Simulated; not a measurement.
# Relaxation around Ca on the Ga site in Ga₂O₃

Ca on the Ga site in Ga₂O₃, a crystal with space group C2/m: charge state +1, in a supercell of 120 atoms whose total spin moment was set to 2 μB. The atoms were relaxed with r²SCAN.

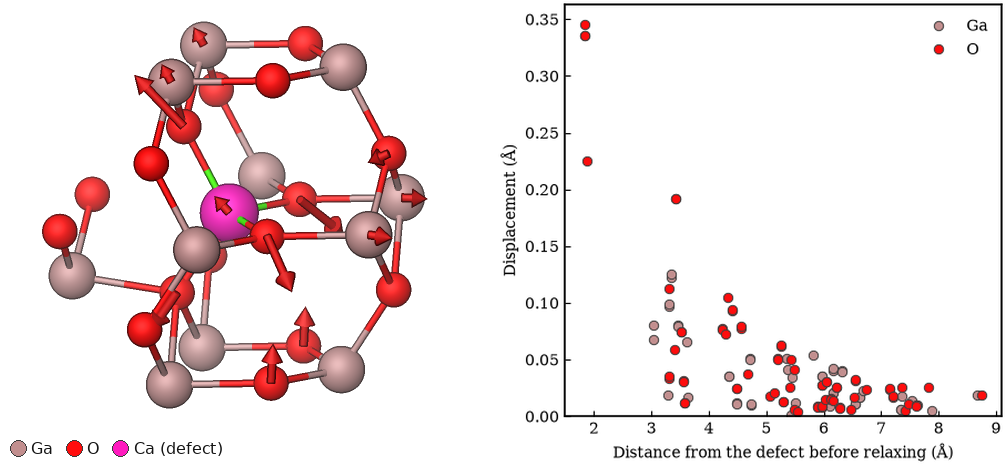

Left: the surroundings of the defect before relaxing, with arrows 4 times as long as the displacements. Right: how far each other atom moves.

The nearest neighbours of the Ca atom are four O. Their distance from it grows from 1.84 to 2.13 Å on average. Ca itself leaves the site's centre by 0.11 Å. The largest displacement of another atom is 0.35 Å; beyond 4.6 Å, half the shortest distance between a defect and its periodic image, no atom moves by more than 0.08 Å.

The run (relaxation of atoms, r2SCAN, spin-polarised, CaGa47O72, 120 atoms, charge +1, k-mesh 1×1×1, cutoff 500 eV) took 87 s on 1 × NVIDIA H100 80GB HBM3 with 6 threads of AMD EPYC 7R13 (Zen 3), shared host.
